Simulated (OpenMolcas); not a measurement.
# Ho³⁺ among point charges: CASSCF levels and susceptibility

Aim: the splitting of the states of Ho³⁺ in the field of 8 point charges, its lowest levels with spin-orbit coupling and its magnetic susceptibility.

The numbers are computed with OpenMolcas 26.06 (state-averaged CASSCF, spin-orbit coupling by RASSI with atomic mean-field integrals), except any that are marked as measured or tabulated.

## (1) The system

```
Species                           : Ho³⁺ (holmium, Z = 67, 64 electrons)
Basis                             : ANO-RCC-VDZP [7s6p4d2f1g], 68 functions
Scalar Hamiltonian                : DKH2, point nucleus
Inactive shells                   : 1s 2s 2p 3s 3p 3d 4s 4p 4d 5s 5p
Active space                      : 10 electrons in 7 orbitals (4f)
Some configurations of this space : 4f¹⁰
Orbitals                          : optimised for the highest spin of each parity, averaged over all roots
```

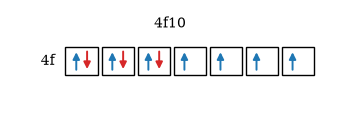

The shells outside the core, filled by Hund's rule for the drawing.

The ion sits among 8 point charges of -0.5 e arranged as a square antiprism (D4d), 2.44 Å from the ion, with a polar angle of 52.7° against the regular 57.3°.

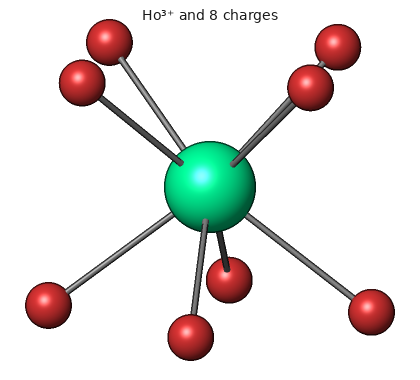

The ion and the point charges (red).

Each step is its own input file, run in one work folder so that later steps find the files of earlier ones. Labels, J, g values, rates, χT and fits are worked out afterwards by a script from the matrices that RASSI stores.

## (2) One- and two-electron integrals

File a.inp:

```
&GATEWAY
Coord
1

Ho 0.0 0.0 0.0
Basis=ANO-RCC-VDZP
Group=NoSym
NoMove
AngMom=0.0 0.0 0.0
AMFI
XField
8 Angstrom 0
1.793590 0.742929 1.478070 -0.500000
-0.742929 1.793590 1.478070 -0.500000
-1.793590 -0.742929 1.478070 -0.500000
0.742929 -1.793590 1.478070 -0.500000
1.793590 -0.742929 -1.478070 -0.500000
0.742929 1.793590 -1.478070 -0.500000
-1.793590 0.742929 -1.478070 -0.500000
-0.742929 -1.793590 -1.478070 -0.500000
&SEWARD
```

Started as:

```console
> OMP_NUM_THREADS=1 MOLCAS_MEM=2252 MOLCAS_PROJECT=a pymolcas a.inp > a.log
```

Log:

```text
Basis set label: HO.ANO-RCC...7S6P4D2F1G.

      Electronic valence basis set:
      ------------------
      Associated Effective Charge  67.000000 au
      Associated Actual Charge     67.000000 au
      Nuclear Model: Point charge

      Shell  nPrim  nBasis  Cartesian Spherical Contaminant
         s      25       7        X
         p      22       6        X
         d      15       4                 X
         f      11       2                 X
         g       4       1                 X
                  Relativistic Douglas-Kroll-Hess integrals:
                    - DKH order of Hamiltonian: 2
                    - DKH order of Properties : 0
                  Atomic mean-field integrals
```

## (3) Reference wave functions, quintets, 35 roots

File a.inp:

```
&RASSCF
FileOrb=start.orb
Symmetry=1
Spin=5
nActEl=10 0 0
Inactive=27
Ras2=7
CIRoot=35 35 1
SDav=35
CIMx=300
Iter=120 100
PrWF=0.3
OrbListing=Nothing
MaxOrb=0
>>> COPY $Project.JobIph JOB001
```

start.orb holds the contracted functions of the basis, ordered by shell, or the orbitals of the step before.

Log, shortened:

```text
[...]
      Number of active orbitals                  7
[...]
      Spin quantum number                      2.0
[...]
      Active orbitals                            7
[...]
      Number of CSFs                            35
      Number of root(s) required                35
[...]
      Convergence after 10 iterations
[...]
      Natural orbitals and occupation numbers for root  1
      sym 1:   1.500000   1.272386   1.500000   1.455229   1.500000   1.272386   1.500000
      Natural orbitals and occupation numbers for root  2
      sym 1:   1.500000   1.272386   1.500000   1.455229   1.500000   1.272386   1.500000
      Natural orbitals and occupation numbers for root  3
      sym 1:   1.500000   2.000000   1.000000   1.500000   1.000000   1.500000   1.500000
::    RASSCF root number  1 Total energy: -12606.16604238
::    RASSCF root number  2 Total energy: -12606.16604236
::    RASSCF root number  3 Total energy: -12606.16603501
[...]
::    RASSCF root number 27 Total energy: -12606.03854374
::    RASSCF root number 28 Total energy: -12606.03854374
::    RASSCF root number 29 Total energy: -12606.03837570
::    RASSCF root number 30 Total energy: -12606.03837570
```

## (4) CASSCF: triplets, 162 roots

File a.inp:

```
&RASSCF
FileOrb=start.orb
Symmetry=1
Spin=3
nActEl=10 0 0
Inactive=27
Ras2=7
CIRoot=162 162 1
SDav=210
CIMx=300
Iter=120 100
PrWF=0.3
OrbListing=Nothing
MaxOrb=0
CIOnly
>>> COPY $Project.JobIph JOB002
```

Log, shortened:

```text
[...]
      Number of active orbitals                  7
[...]
      Spin quantum number                      1.0
[...]
      Active orbitals                            7
[...]
      Number of CSFs                           210
      Number of root(s) required               162
[...]
      Natural orbitals and occupation numbers for root  1
      sym 1:   1.432573   1.399212   1.444865   1.422957   1.444865   1.422957   1.432573
      Natural orbitals and occupation numbers for root  2
      sym 1:   1.432573   1.399211   1.444865   1.422957   1.444865   1.422957   1.432573
      Natural orbitals and occupation numbers for root  3
      sym 1:   1.406502   1.390189   1.444292   1.419758   1.444054   1.419758   1.475447
::    RASSCF root number  1 Total energy: -12606.06947812
::    RASSCF root number  2 Total energy: -12606.06947808
::    RASSCF root number  3 Total energy: -12606.06947754
[...]
::    RASSCF root number 27 Total energy: -12606.03244166
::    RASSCF root number 28 Total energy: -12606.03244165
::    RASSCF root number 29 Total energy: -12606.03239016
::    RASSCF root number 30 Total energy: -12606.03239016
```

CIOnly: the orbitals of an earlier block are kept, and only the CI is solved.

## (5) Reference wave functions, singlets, 162 roots

File a.inp:

```
&RASSCF
FileOrb=start.orb
Symmetry=1
Spin=1
nActEl=10 0 0
Inactive=27
Ras2=7
CIRoot=162 162 1
SDav=196
CIMx=300
Iter=120 100
PrWF=0.3
OrbListing=Nothing
MaxOrb=0
CIOnly
>>> COPY $Project.JobIph JOB003
```

Started as:

```console
> OMP_NUM_THREADS=1 MOLCAS_MEM=2252 MOLCAS_PROJECT=a pymolcas a.inp > a.log
```

Log, shortened:

```text
[...]
      Number of active orbitals                  7
[...]
      Spin quantum number                      0.0
[...]
      Active orbitals                            7
[...]
      Number of CSFs                           196
      Number of root(s) required               162
[...]
      Natural orbitals and occupation numbers for root  1
      sym 1:   1.573567   1.044434   1.582406   1.321811   1.582406   1.321811   1.573567
      Natural orbitals and occupation numbers for root  2
      sym 1:   1.592939   1.112413   1.372577   1.265477   1.783504   1.350705   1.522384
      Natural orbitals and occupation numbers for root  3
      sym 1:   1.592939   1.372577   1.783504   1.112413   1.265477   1.350705   1.522384
::    RASSCF root number  1 Total energy: -12606.01068205
::    RASSCF root number  2 Total energy: -12606.01066666
::    RASSCF root number  3 Total energy: -12606.01066666
[...]
::    RASSCF root number 27 Total energy: -12605.97939323
::    RASSCF root number 28 Total energy: -12605.97939323
::    RASSCF root number 29 Total energy: -12605.97909983
::    RASSCF root number 30 Total energy: -12605.97909983
```

CIOnly: the orbitals of an earlier block are kept, and only the CI is solved.

## (6) RASSI: spin-orbit coupling between the states

File a.inp:

```
&RASSI
NrOfJobIphs=3 30 106 31
1 2 3 4 5 6 7 8 9 10 11 12 13 14 15 16 17 18 19 20 21 22 23 24 25 26 27
28 29 30
1 2 3 4 5 6 7 8 9 10 11 12 13 14 15 16 17 18 19 20 21 22 23 24 25 26 27
28 29 30 31 32 33 34 35 36 37 38 39 40 41 42 43 44 45 46 47 48 49 50 51
52 53 54 55 56 57 58 59 60 61 62 63 64 65 66 67 68 69 70 71 72 73 74 75
76 77 78 79 80 81 82 83 84 85 86 87 88 89 90 91 92 93 94 95 96 97 98 99
100 101 102 103 104 105 106
1 2 3 4 5 6 7 8 9 10 11 12 13 14 15 16 17 18 19 20 21 22 23 24 25 26 27
28 29 30 31
IphNames
JOB001
JOB002
JOB003
EJob
SpinOrbit
DIPRint=1.0
SOCoupling=1000.0
Subsets=2
Property=9
'ANGMOM' 1 'ANGMOM' 2 'ANGMOM' 3 'MLTPL  1' 1 'MLTPL  1' 2 'MLTPL  1' 3
'AMFI' 1 'AMFI' 2 'AMFI' 3
SOProperty=3
'ANGMOM' 1 'ANGMOM' 2 'ANGMOM' 3
```

Log:

```text
SPIN-FREE ENERGIES:
  (Shifted by EMIN (a.u.) =     -12606.1660423789)

 SF State       Relative EMIN(au)   Rel lowest level(eV)    D:o, cm**(-1)      L_eff

     1             0.0000000000        0.0000000000              0.0000         6.0
     2             0.0000000175        0.0000004773              0.0038         6.0
     3             0.0000073663        0.0002004480              1.6167         6.0
     4             0.0000073663        0.0002004480              1.6167         6.0
     5             0.0000748886        0.0020378216             16.4361         6.0
     6             0.0000748886        0.0020378216             16.4361         6.0
     7             0.0000807029        0.0021960385             17.7122         6.0
     8             0.0000807029        0.0021960385             17.7122         6.0
     9             0.0002084420        0.0056719949             45.7477         6.0
    10             0.0002084420        0.0056719949             45.7477         6.0
    11             0.0003194820        0.0086935484             70.1182         6.0
    12             0.0003194820        0.0086935484             70.1182         6.0
    13             0.0003628096        0.0098725513             79.6275         6.0
    14             0.0809713386        2.2033423701          17771.1547         3.0
    15             0.0809713386        2.2033423701          17771.1547         3.0
    16             0.0809962753        2.2040209329          17776.6277         3.0
    17             0.0809962753        2.2040209329          17776.6277         3.0
    18             0.0810243328        2.2047844148          17782.7856         3.0
    19             0.0811080640        2.2070628581          17801.1625         0.0
    20             0.0813992065        2.2149852472          17865.0608         3.0
    21             0.0813992065        2.2149852472          17865.0608         3.0
    31             0.0965642570        2.6276472960          21193.4047         7.0
    32             0.0965642990        2.6276484371          21193.4139         7.0
    33             0.0965648353        2.6276630299          21193.5316         7.0
    34             0.0965648353        2.6276630299          21193.5316         7.0
    35             0.0965710580        2.6278323603          21194.8974         7.0
    36             0.0965710580        2.6278323603          21194.8974         7.0
    37             0.0965747784        2.6279335971          21195.7139         7.0
    38             0.0965747784        2.6279335971          21195.7139         7.0
    39             0.0965774209        2.6280055017          21196.2938         7.0
    40             0.0965774209        2.6280055017          21196.2938         7.0
    41             0.0965800070        2.6280758745          21196.8614         7.0
    42             0.0965991550        2.6285969186          21201.0639         7.0
    43             0.0965991550        2.6285969186          21201.0639         7.0
    44             0.0966337245        2.6295376014          21208.6511         7.0
    45             0.0966337245        2.6295376014          21208.6511         7.0
    46             0.1233191289        3.3556844487          27065.4204         5.0
    47             0.1233191844        3.3556859582          27065.4325         5.0
    48             0.1233864430        3.3575161586          27080.1941         5.0
    49             0.1233864430        3.3575161586          27080.1941         5.0
Eigenvalues of complex Hamiltonian:
   -----------------------------------
  (Shifted by EMIN (a.u.) =     -12606.1660423789)

 SO State       Relative EMIN(au)   Rel lowest level(eV)    D:o, cm**(-1)     J-value

     1            -0.0368885818        0.0000000000              0.0000         5.5
     2            -0.0368885818        0.0000000000              0.0000         5.5
     3            -0.0368709901        0.0004786956              3.8609         4.3
     4            -0.0368709901        0.0004786956              3.8609         4.3
     5            -0.0368649676        0.0006425762              5.1827         6.4
     6            -0.0368649676        0.0006425762              5.1827         6.4
     7            -0.0368225767        0.0017960912             14.4865         2.4
     8            -0.0368225767        0.0017960912             14.4865         2.4
     9            -0.0368074033        0.0022089808             17.8166         7.0
    10            -0.0368073968        0.0022091583             17.8181         7.0
    11            -0.0367326591        0.0042428734             34.2211         7.5
    12            -0.0367326591        0.0042428733             34.2211         7.5
    13            -0.0366605864        0.0062040722             50.0392         7.8
    14            -0.0366605864        0.0062040725             50.0392         7.8
    15            -0.0366090920        0.0076053063             61.3409         7.9
    16            -0.0366090920        0.0076053063             61.3409         7.9
    17            -0.0365904722        0.0081119758             65.4275         8.0
    18            -0.0132263745        0.6438814632           5193.2542         4.0
    19            -0.0132263745        0.6438814632           5193.2542         4.0
    20            -0.0132085290        0.6443670645           5197.1709         5.1
    21            -0.0132085290        0.6443670645           5197.1709         5.1
    22            -0.0131970387        0.6446797304           5199.6927         2.2
    23            -0.0131970387        0.6446797304           5199.6927         2.2
    24            -0.0131609773        0.6456610116           5207.6073         5.8
    25            -0.0131609728        0.6456611356           5207.6083         5.8
    26            -0.0131017523        0.6472726055           5220.6056         6.4
    27            -0.0131017523        0.6472726056           5220.6056         6.4
    28            -0.0130465025        0.6487760293           5232.7316         6.7
    29            -0.0130465026        0.6487760284           5232.7316         6.7
    30            -0.0130077384        0.6498308542           5241.2393         6.9
    31            -0.0130077384        0.6498308542           5241.2393         6.9
    32            -0.0129938245        0.6502094711           5244.2931         7.0
    33             0.0039225107        1.1105264013           8956.9995         3.7
    34             0.0039225107        1.1105264013           8956.9995         3.7
    35             0.0039364127        1.1109046944           8960.0506         2.0
    36             0.0039364127        1.1109046944           8960.0506         2.0
    37             0.0039660690        1.1117116831           8966.5594         4.6
    38             0.0039660802        1.1117119883           8966.5619         4.6
    39             0.0040263809        1.1133528554           8979.7964         5.3
    40             0.0040263809        1.1133528553           8979.7964         5.3
    41             0.0040809435        1.1148375781           8991.7715         5.7
Weights of the five most important spin-orbit-free states for each spin-orbit state.

 SO State  Total energy (au)           Spin-free states, spin, and weights
 -------------------------------------------------------------------------------------------------------
    1        -0.036889       1 2.0  0.2594    2 2.0  0.2594    4 2.0  0.1886    3 2.0  0.1886    6 2.0  0.0312
    2        -0.036889       1 2.0  0.2594    2 2.0  0.2594    3 2.0  0.1886    4 2.0  0.1886    5 2.0  0.0312
    3        -0.036871       3 2.0  0.3541    4 2.0  0.3541    5 2.0  0.1174    6 2.0  0.1174   43 1.0  0.0243
    4        -0.036871       3 2.0  0.3541    4 2.0  0.3541    5 2.0  0.1174    6 2.0  0.1174   43 1.0  0.0243
    5        -0.036865       1 2.0  0.2227    2 2.0  0.2227    8 2.0  0.1845    7 2.0  0.1845    4 2.0  0.1204
    6        -0.036865       1 2.0  0.2227    2 2.0  0.2227    7 2.0  0.1845    8 2.0  0.1845    3 2.0  0.1204
    7        -0.036823       5 2.0  0.4714    6 2.0  0.4714   45 1.0  0.0278   44 1.0  0.0278  153 0.0  0.0005
    8        -0.036823       5 2.0  0.4714    6 2.0  0.4714   45 1.0  0.0278   44 1.0  0.0278  152 0.0  0.0005
    9        -0.036807       7 2.0  0.2280    8 2.0  0.2280    1 2.0  0.2069   10 2.0  0.1270    9 2.0  0.1270
   10        -0.036807       7 2.0  0.2281    8 2.0  0.2281    2 2.0  0.2069   10 2.0  0.1270    9 2.0  0.1270
   11        -0.036733       8 2.0  0.2203   10 2.0  0.2130    9 2.0  0.2130   11 2.0  0.0844   12 2.0  0.0844
   12        -0.036733       7 2.0  0.2203   10 2.0  0.2130    9 2.0  0.2130   11 2.0  0.0844   12 2.0  0.0844
```

These steps took 1.8 min in all on 1 thread of Arm Neoverse N1, shared host.

States without spin-orbit coupling:

| state | degeneracy | E (cm-1) | free-ion L (%) |
| --- | --- | --- | --- |
| quintet | 2 | 0 | I (100) |
| quintet | 2 | 2 | I (100) |
| quintet | 2 | 16 | I (100) |
| quintet | 2 | 18 | I (100) |
| quintet | 2 | 46 | I (100) |
| quintet | 2 | 70 | I (100) |
| quintet | 1 | 80 | I (100) |
| quintet | 2 | 17771 | F (100) |
| quintet | 2 | 17777 | F (100) |
| quintet | 1 | 17783 | F (100) |
| quintet | 1 | 17801 | S (100) |
| quintet | 2 | 17865 | F (100) |
| triplet | 4 | 21193 | K (100) |
| triplet | 2 | 21195 | K (100) |
| triplet | 2 | 21196 | K (100) |
| triplet | 2 | 21196 | K (100) |
| triplet | 1 | 21197 | K (100) |
| triplet | 2 | 21201 | K (100) |
| triplet | 2 | 21209 | K (100) |
| triplet | 2 | 27065 | H (100) |
| triplet | 2 | 27080 | H (100) |
| triplet | 2 | 27082 | H (100) |
| triplet | 2 | 27110 | H (100) |
| triplet | 2 | 27138 | H (100) |

With spin-orbit coupling:

| E (cm-1) | Degeneracy | 2S+1 | J | abs mJ (%) | g |
| --- | --- | --- | --- | --- | --- |
| 0.0 | 2 | 5 | 8.00 | 6 (100) | 0.00 0.00 14.92 |
| 3.9 | 2 | 5 | 8.00 | 7 (100) | 0.00 0.00 17.41 |
| 5.2 | 2 | 5 | 8.00 | 5 (100) | 0.00 0.00 12.43 |
| 14.5 | 2 | 5 | 8.00 | 8 (100) | 0.00 0.00 19.89 |
| 17.8 | 2 | 5 | 8.00 | 4 (100) | 0.00 0.00 9.94 |
| 34.2 | 2 | 5 | 8.00 | 3 (100) | 0.00 0.00 7.45 |
| 50.0 | 2 | 5 | 8.00 | 2 (100) | 0.00 0.00 4.96 |
| 61.3 | 2 | 5 | 8.00 | 1 (100) | 0.00 0.00 2.48 |
| 65.4 | 1 | 5 | 8.00 | 0 (100) |  |
| 5193 | 2 | 5 | 7.00 | 6 (100) | 0.00 0.00 14.10 |
| 5197 | 2 | 5 | 7.00 | 5 (100) | 0.00 0.00 11.75 |
| 5200 | 2 | 5 | 7.00 | 7 (100) | 0.00 0.00 16.45 |
| 5208 | 2 | 5 | 7.00 | 4 (100) | 0.00 0.00 9.40 |
| 5221 | 2 | 5 | 7.00 | 3 (100) | 0.00 0.00 7.04 |
| 5233 | 2 | 5 | 7.00 | 2 (100) | 0.00 0.00 4.69 |
| 5241 | 2 | 5 | 7.00 | 1 (100) | 0.00 0.00 2.34 |
| 5244 | 1 | 5 | 7.00 | 0 (100) |  |
| 8957 | 2 | 5 | 6.00 | 5 (100) | 0.00 0.00 10.73 |
| 8960 | 2 | 5 | 6.00 | 6 (100) | 0.00 0.00 12.87 |
| 8967 | 2 | 5 | 6.00 | 4 (100) | 0.00 0.00 8.58 |
| 8980 | 2 | 5 | 6.00 | 3 (100) | 0.00 0.00 6.43 |
| 8992 | 2 | 5 | 6.00 | 2 (100) | 0.00 0.00 4.27 |
| 9000 | 2 | 5 | 6.00 | 1 (100) | 0.00 0.00 2.13 |
| 9003 | 1 | 5 | 6.00 | 0 (100) |  |

The table of states holds 24 of 90 computed; the rest, higher up, is left out. Principal g values are given for doublets only; a zero marks a field direction without first-order Zeeman splitting.

Powder χT (cm³ K/mol): 10.86 at 2 K, 12.71 at 5 K, 13.35 at 10 K, 13.67 at 20 K, 13.85 at 50 K, 13.90 at 100 K, 13.91 at 150 K, 13.92 at 200 K, 13.92 at 250 K, 13.93 at 300 K.

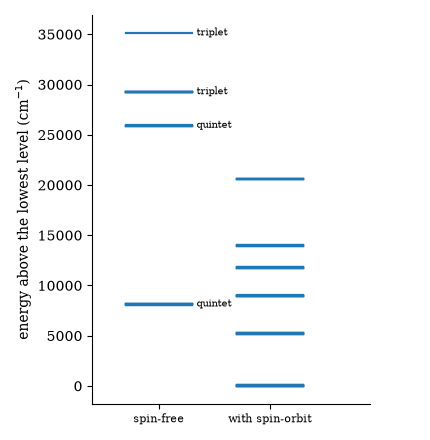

The states in the field without (left) and with (right) spin-orbit coupling.

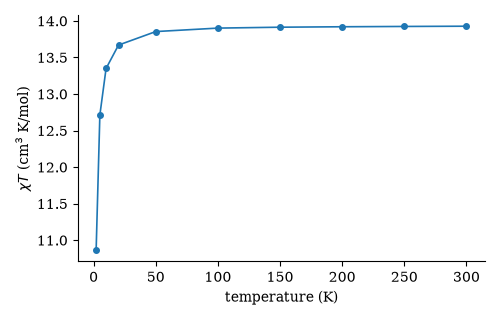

χT against temperature.

Stevens parameters of the J = 8 multiplet, 65 cm⁻¹ wide (cm⁻¹): B20 = -2.727e-01, B40 = 1.106e-03, B60 = -1.931e-06.

## (7) Summary of results

| quantity | value |
| --- | --- |
| method | CASSCF |
| spin-free ground state | quintet, 2-fold in its orbital part |
| first state of the same spin within the active space | quintet at 1.61 cm⁻¹ |
| lowest level | 2-fold, g = 0.00, 0.00, 14.92 |
| next level | 3.9 cm⁻¹ |
| χT at 300 K | 13.93 cm³ K/mol |
| effective moment at 300 K | 10.55 μB |

The spin-free ground state (quintet) comes to 100 % from free-ion I terms and keeps the highest spin of the shell. The triplets, singlets rest on orbitals optimised for another spin in at least one step, which raises them against the optimised states. Not all states of the active space went into the spin-orbit step. High states of lower spin are left out of the spin-orbit mixing, and CASSCF puts spin-flip levels too high. This is an electrostatic model: the charges have no orbitals.
